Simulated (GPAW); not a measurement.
**Cost against accuracy in the optics of GeBi3**

How far do the settings move the optical read-outs of GeBi3?

Method: DFT, PBE, plane-wave PAW (GPAW data sets), scalar-relativistic, RPA, optical limit, in GPAW 26.7.0.

## 1. The structure

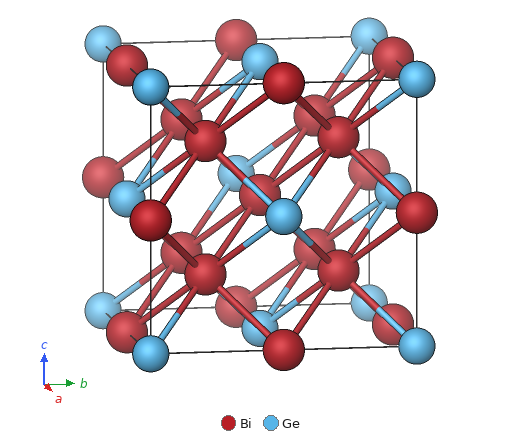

Start, viewed slightly off an axis; bismuth red, germanium blue. This picture shows the conventional cell, with its axes. Some periodic images of atoms are drawn too.

As a file:

```cif
data_structure
_symmetry_space_group_name_H-M 'Fm-3m'
_symmetry_Int_Tables_number 225
_cell_length_a 7.7336
_cell_length_b 7.7336
_cell_length_c 7.7336
_cell_angle_alpha 90.000
_cell_angle_beta 90.000
_cell_angle_gamma 90.000
_cell_volume 462.54
loop_
_atom_site_label
_atom_site_type_symbol
_atom_site_symmetry_multiplicity
_atom_site_Wyckoff_symbol
_atom_site_fract_x
_atom_site_fract_y
_atom_site_fract_z
_atom_site_occupancy
Bi1 Bi 4 b 0.50000 0.00000 0.00000 1
Bi2 Bi 8 c 0.25000 0.25000 0.75000 1
Ge1 Ge 4 a 0.00000 0.00000 0.00000 1
```

## 2. Ground state

The self-consistent density comes first; it also tells whether there is a gap, which decides the occupations and the need for a Drude term.

This step: DFT, PBE, plane-wave PAW (GPAW data sets), scalar-relativistic, ground state (GPAW 26.7.0).

Input file gs.py:

```python
from ase import Atoms
from ase.dft.bandgap import bandgap
from gpaw import GPAW, PW, FermiDirac

atoms = Atoms(['Bi', 'Bi', 'Bi', 'Ge'],
              cell=[[0.000000000000, 3.866821000000, 3.866821000000],
                    [3.866821000000, 0.000000000000, 3.866821000000],
                    [3.866821000000, 3.866821000000, 0.000000000000]],
              scaled_positions=[[0.500000000000, 0.500000000000, 0.500000000000],
                                [0.750000000000, 0.750000000000, 0.750000000000],
                                [0.250000000000, 0.250000000000, 0.250000000000],
                                [0.000000000000, 0.000000000000, 0.000000000000]],
              pbc=[True, True, True])
atoms.calc = GPAW(mode=PW(450), xc='PBE', kpts={'size': (5, 5, 5), 'gamma': True},
                  occupations=FermiDirac(0.05), maxiter=150, txt='gs.txt')
print('energy (eV)', atoms.get_potential_energy())
print('Fermi level (eV)', atoms.calc.get_fermi_level())
print('valence electrons', atoms.calc.get_number_of_electrons())
print('gap (eV)', bandgap(atoms.calc, output=None)[0])
print('direct gap (eV)', bandgap(atoms.calc, direct=True, output=None)[0])
atoms.calc.write('gs.gpw')
```

On the command line:

```sh
$ OMP_NUM_THREADS=1 python gs.py
```

Numbers of over 12 decimals in the logs are rounded to 6 here.

The log of the run:

```text
__  _  _
 | _ |_)|_||  |
 |__||  | ||/\| - 26.7.0

Versions:
  Python: 3.12.14
  ASE:    3.29.0
  Numpy:  2.5.5
  Scipy:  1.18.1
  Libxc:  7.0.0

Input parameters:
  mode=PW(ecut=450.000000),
  kpts=MonkhorstPack(size=(5, 5, 5), gamma=True),
  maxiter=150,
  occupations=Occupations(name='fermi-dirac', width=0.05, fixmagmom=False),
  xc=XC(name='PBE')

Diagonalizing LCAO Hamiltonian
Converting LCAO to pw mode

[...]
| band index |      eig [eV] | occ [0-2] |
|          0 |       -15.892 |     2.000 |
|        ... |               |           |
|         20 |         5.036 |     2.000 |
|         21 |         5.036 |     2.000 |
[...]
|         29 |        11.093 |     0.000 |
|         30 |        12.993 |     0.000 |

No gap
No difference between direct/indirect transitions

--- standard output ---
energy (eV) -17.629366
Fermi level (eV) 7.688020
valence electrons 49.0
gap (eV) 0.0
direct gap (eV) 0.0
[key lines of the parts left out:]
Converged in 9 steps
Free energy:     -17.642199
dipole moment: (-25.368546, -25.368546, -25.368546)  # |e|*Ang
```

The job ended after 18 s (1 thread of Arm Neoverse V1, shared host; peak memory 0.17 GiB).

Numbers from this step:

```
energy       : -17.63 eV
Fermi energy : 7.688 eV
electrons    : 49
```

There are states at the Fermi level within the smearing, so the occupations stay smeared and the carriers get a Drude term.

## 3. Bands for the response

The response needs many more empty bands than the density does.

This step: DFT, PBE, plane-wave PAW (GPAW data sets), scalar-relativistic, bands at fixed density (GPAW 26.7.0).

Input file nscf.py:

```python
from ase.dft.bandgap import bandgap
from gpaw import GPAW, FermiDirac

calc = GPAW('gs.gpw').fixed_density(kpts={'size': (8, 8, 8), 'gamma': True}, nbands=85, convergence={'bands': 79},
                                    occupations=FermiDirac(0.05), txt='nscf.txt')
print('gap (eV)', bandgap(calc, output=None)[0])
print('direct gap (eV)', bandgap(calc, direct=True, output=None)[0])
print('top band over the Fermi level (eV)', min(calc.get_eigenvalues(kpt=k)[78] for k in range(len(calc.get_ibz_k_points()))) - calc.get_fermi_level())
calc.write('full.gpw', mode='all')
```

On the command line:

```sh
$ OMP_NUM_THREADS=1 python nscf.py
```

The log of the run:

```text
Diagonalizing LCAO Hamiltonian
Converting LCAO to pw mode
convergence criteria:
- Maximum integral of absolute [eigenst]ate change: 4e-08 eV^2 / valence electron
maximum number of iterations: 150

SCF iterations
|iter     |      energy | eigst |  dens |
|iter:   1||             | +3.45 |       |
|iter:   2||             | +2.23 |       |
|iter:   3||             | +1.27 |       |
[...]
|iter:  15||             | -6.67 |       |
|iter:  16||             | -7.18 |       |
|iter:  17||             | -7.46c|       |
SCF steps: 17
  __  _  _
 | _ |_)|_||  |
 |__||  | ||/\| - 26.7.0

Versions:
  Python: 3.12.14
  ASE:    3.29.0
  Numpy:  2.5.5
  Scipy:  1.18.1
  Libxc:  7.0.0

Input parameters:
  mode=PW(ecut=450.000000),
  convergence={'bands': 79},
  gpts=array([27, 27, 27]),
  kpts=MonkhorstPack(size=(8, 8, 8), gamma=True),
  maxiter=150,
  nbands=85,
  occupations=Occupations(name='fermi-dirac', width=0.05, fixmagmom=False),
  parallel={},
  xc=XC(name='PBE')

--- standard output ---
gap (eV) 0.0
direct gap (eV) 0.0
top band over the Fermi level (eV) 27.524846
```

Wall time 3.6 min (1 thread); peak memory 0.29 GiB.

## 4. Dielectric function, RPA

Local fields let the induced charge screen the field inside the cell, which as a rule lowers ε, most along directions where the density is uneven.

This step: DFT, PBE, plane-wave PAW (GPAW data sets), scalar-relativistic, RPA, optical limit (GPAW 26.7.0).

Input file df.py:

```python
from gpaw.response.df import DielectricFunction

df = DielectricFunction('full.gpw', frequencies={'type': 'nonlinear', 'domega0': 0.03, 'omega2': 8},
                        ecut=50,
                        eta=0.1,
                        nbands=79,
                        rate=0.05,
                        txt='df.txt')
for direction in ['x']:
    df.get_dielectric_function(xc='RPA', direction=direction, filename=f'df_{direction}.csv')
```

On the command line:

```sh
$ OMP_NUM_THREADS=1 python df.py
```

The log of the run:

```text
Using integrator: PointIntegrator
NonLinearFrequencyDescriptor(from 0.000 to 54.352 eV, 476 points)
Nonperiodic BCs:  [False False False]
Using integrator: PointIntegrator
NonLinearFrequencyDescriptor(from 0.000 to 54.352 eV, 476 points)
Nonperiodic BCs:  [False False False]
Using integrator: PointIntegrator

Calculating chi0 body with:
    Ground state adapter containing:
    Number of spins: 1
    Number of kpoints: 512
    Number of irreducible kpoints: 29
    Number of completely occupied states: 21
    Number of partially occupied states: 28

[...]
Integral kind: spectral function wings

Calculating drude chi0 with:
    Number of frequency points:476
    Plasma frequency decay rate: 0.05 eV

    Ground state adapter containing:
    Number of spins: 1
    Number of kpoints: 512
    Number of irreducible kpoints: 29
    Number of completely occupied states: 21
    Number of partially occupied states: 28

Symmetries of q_c:
    Direct symmetries (Uq -> q): 48
    Indirect symmetries (TUq -> q): 0
In total 48 allowed symmetries.

29 groups of equivalent kpoints. 94.3359375% reduction.

Integral kind: intraband
Plasma frequency:
[[13.31+0.j  0.  +0.j  0.  +0.j]
 [ 0.  +0.j 13.31+0.j  0.  -0.j]
 [ 0.  +0.j  0.  -0.j 13.31+0.j]]
```

The job ended after 46 s (1 thread; peak memory 0.42 GiB).

Numbers from this step:

| Property | Result |
| --- | --- |
| centre of weight of the strongest loss peak in the window | 18.82 eV |

Sum at mesh points, not converged in k. Im ε, E ∥ x against photon energy; read off at these points:

```
photon energy (eV)  Im ε, E ∥ x
                 2         20.4
                 4         2.18
                 6         2.43
                 8        0.870
                10        0.552
                12        0.727
                14        0.589
                16        0.360
                18        0.210
                20       0.0834
                22       0.0925
                24        0.195
                26        0.276
```

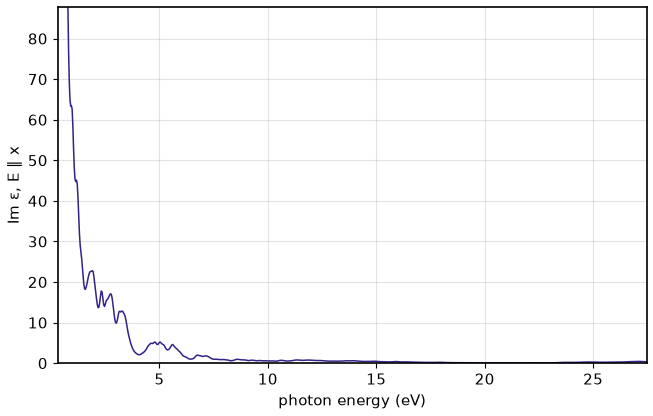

Im ε, E ∥ x against photon energy.

## 5. ALDA kernel

ALDA on top of RPA lets exchange and correlation respond too.

This step: DFT, PBE, plane-wave PAW (GPAW data sets), scalar-relativistic, linear-response TDDFT with the ALDA kernel, optical limit (GPAW 26.7.0).

df.py: that of step 4 with these lines changed.

```diff
@@ -9,2 +9,2 @@
 for direction in ['x']:
-    df.get_dielectric_function(xc='RPA', direction=direction, filename=f'df_{direction}.csv')
+    df.get_dielectric_function(xc='ALDA', direction=direction, filename=f'df_{direction}.csv')
```

On the command line:

```sh
$ OMP_NUM_THREADS=1 python df.py
```

The log of the run:

```text
Using integrator: PointIntegrator
NonLinearFrequencyDescriptor(from 0.000 to 54.352 eV, 476 points)
Nonperiodic BCs:  [False False False]
Using integrator: PointIntegrator
NonLinearFrequencyDescriptor(from 0.000 to 54.352 eV, 476 points)
Nonperiodic BCs:  [False False False]
Using integrator: PointIntegrator

Calculating chi0 body with:
    Ground state adapter containing:
    Number of spins: 1
    Number of kpoints: 512
    Number of irreducible kpoints: 29
    Number of completely occupied states: 21
    Number of partially occupied states: 28

[...]
Integral kind: spectral function wings

Calculating drude chi0 with:
    Number of frequency points:476
    Plasma frequency decay rate: 0.05 eV

    Ground state adapter containing:
    Number of spins: 1
    Number of kpoints: 512
    Number of irreducible kpoints: 29
    Number of completely occupied states: 21
    Number of partially occupied states: 28

Symmetries of q_c:
    Direct symmetries (Uq -> q): 48
    Indirect symmetries (TUq -> q): 0
In total 48 allowed symmetries.

29 groups of equivalent kpoints. 94.3359375% reduction.

Integral kind: intraband
Plasma frequency:
[[13.31+0.j  0.  +0.j  0.  +0.j]
 [ 0.  +0.j 13.31+0.j  0.  -0.j]
 [ 0.  +0.j  0.  -0.j 13.31+0.j]]
```

Elapsed: 54 s, on 1 thread; peak memory 1.2 GiB.

The runs together. Im ε against photon energy; read off at these points:

```
photon energy (eV)  base run  ALDA kernel
                 2      20.4         20.6
                 4      2.18         2.23
                 6      2.43         2.43
                 8     0.870        0.898
                10     0.552        0.583
                12     0.727        0.773
                14     0.589        0.600
                16     0.360        0.340
                18     0.210        0.204
                20    0.0834       0.0860
                22    0.0925       0.0997
                24     0.195        0.207
                26     0.276        0.303
```

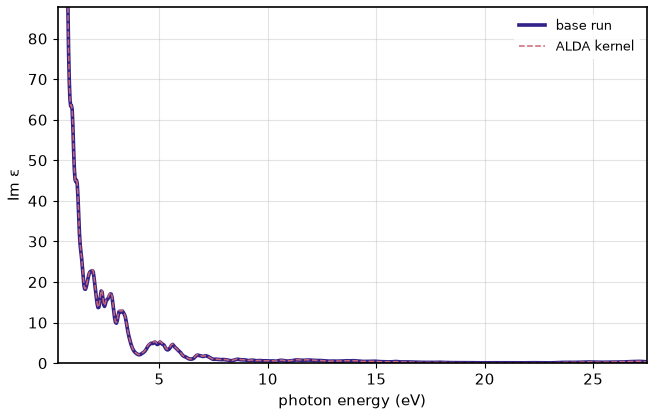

Im ε, plotted against photon energy.

The centre of weight of the strongest loss peak stays at 18.8 eV, at about the same cost with the bands' step included (this step alone took 54 s, against 46 s).

## 6. Local-field cutoff, 15 eV

Local fields come from the short-wavelength part of the response; the cutoff sets how many plane waves describe it.

This step: DFT, PBE, plane-wave PAW (GPAW data sets), scalar-relativistic, RPA, optical limit (GPAW 26.7.0).

Input file df.py:

```python
from gpaw.response.df import DielectricFunction

df = DielectricFunction('full.gpw', frequencies={'type': 'nonlinear', 'domega0': 0.03, 'omega2': 8},
                        ecut=15,
                        eta=0.1,
                        nbands=79,
                        rate=0.05,
                        txt='df.txt')
for direction in ['x']:
    df.get_dielectric_function(xc='RPA', direction=direction, filename=f'df_{direction}.csv')
```

On the command line:

```sh
$ OMP_NUM_THREADS=1 python df.py
```

The log of the run:

```text
Using integrator: PointIntegrator
NonLinearFrequencyDescriptor(from 0.000 to 54.352 eV, 476 points)
Nonperiodic BCs:  [False False False]
Using integrator: PointIntegrator
NonLinearFrequencyDescriptor(from 0.000 to 54.352 eV, 476 points)
Nonperiodic BCs:  [False False False]
Using integrator: PointIntegrator

Calculating chi0 body with:
    Ground state adapter containing:
    Number of spins: 1
    Number of kpoints: 512
    Number of irreducible kpoints: 29
    Number of completely occupied states: 21
    Number of partially occupied states: 28

[...]
Integral kind: spectral function wings

Calculating drude chi0 with:
    Number of frequency points:476
    Plasma frequency decay rate: 0.05 eV

    Ground state adapter containing:
    Number of spins: 1
    Number of kpoints: 512
    Number of irreducible kpoints: 29
    Number of completely occupied states: 21
    Number of partially occupied states: 28

Symmetries of q_c:
    Direct symmetries (Uq -> q): 48
    Indirect symmetries (TUq -> q): 0
In total 48 allowed symmetries.

29 groups of equivalent kpoints. 94.3359375% reduction.

Integral kind: intraband
Plasma frequency:
[[13.31+0.j  0.  +0.j  0.  +0.j]
 [ 0.  +0.j 13.31+0.j  0.  -0.j]
 [ 0.  +0.j  0.  -0.j 13.31+0.j]]
```

Wall time 43 s (1 thread); peak memory 0.28 GiB.

This step gave:

```
centre of weight of the strongest loss peak in the window : 18.85 eV
```

The local-field cutoff is low, so local fields may not be converged.

The runs together. The Im ε by photon energy; read off at these points:

```
photon energy (eV)  base run  local-field cutoff, 15 eV
                 2      20.4                       21.0
                 4      2.18                       2.31
                 6      2.43                       2.43
                 8     0.870                      0.982
                10     0.552                      0.742
                12     0.727                      0.880
                14     0.589                      0.578
                16     0.360                      0.280
                18     0.210                      0.182
                20    0.0834                     0.0944
                22    0.0925                      0.122
                24     0.195                      0.247
                26     0.276                      0.319
```

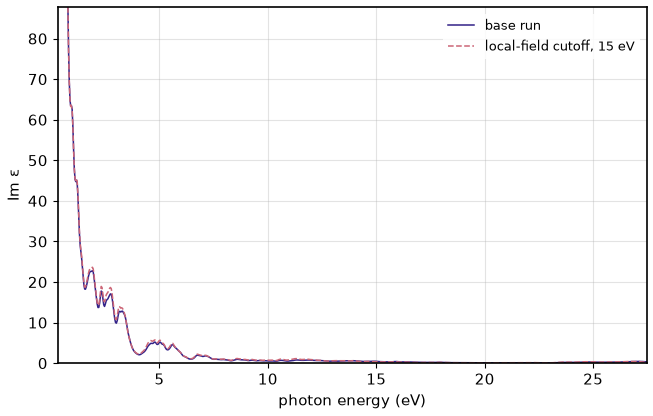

Im ε against photon energy.

The centre of weight of the strongest loss peak hardly moves (18.82 to 18.85 eV), at about the same cost with the bands' step included (this step alone took 43 s, against 46 s).

## 7. Runs side by side

Times include the step that made the bands; memory is that of the last step alone.

Times are for 1 thread of Arm Neoverse V1, shared host. Results by setting:

```
no.                        run  centre of weight of the strongest loss peak in the window (eV)     time  memory (GiB)
  1   dielectric function, RPA                                                           18.82  4.4 min          0.42
  2                ALDA kernel                                                           18.82  4.5 min           1.2
  3  local-field cutoff, 15 eV                                                           18.85  4.3 min          0.28
```

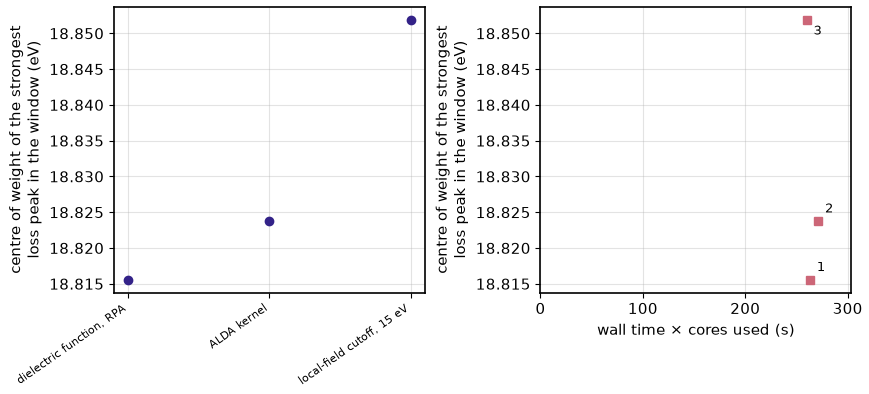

The series as plots; the last panel sets the first result against cost, with the runs numbered as in the table.

## 8. What came out

| Quantity | Value |
| --- | --- |
| centre of weight of the strongest loss peak in the window, first axis | 18.8 eV |

What this shows: The centre of weight of the loss peak changes by under 1 % in “local-field cutoff, 15 eV” and “ALDA kernel”. The carriers' damping of 0.05 eV is typed, not computed; it shapes the response at the lowest energies. Spin-orbit coupling is left out although heavy atoms are present. The curves end at 27 eV, about where the summed bands run out. GPAW's carrier term has the form −ωp²/(ω + i·rate)², which damps like twice the rate and fails at low energy, so the curves leave the lowest energies out. In the base run the sum runs over mesh points 0.18 Å⁻¹ apart with no interpolation, so peaks are partly noise of the mesh, and the Drude plasma energy, a sum over the Fermi surface, isn't converged.

[Machine, clock and banner lines and Python warnings are left out of the logs.]

[Logs are printed without paths, hosts, clocks, repeated set-up lines and the standing remarks that a program may print on its own settings, such as how far it seeks lower states.]

[Hosts, paths, dates, database ids (printed as entryN), source tags and the programs' standing remarks are cut or masked in the printed files.]
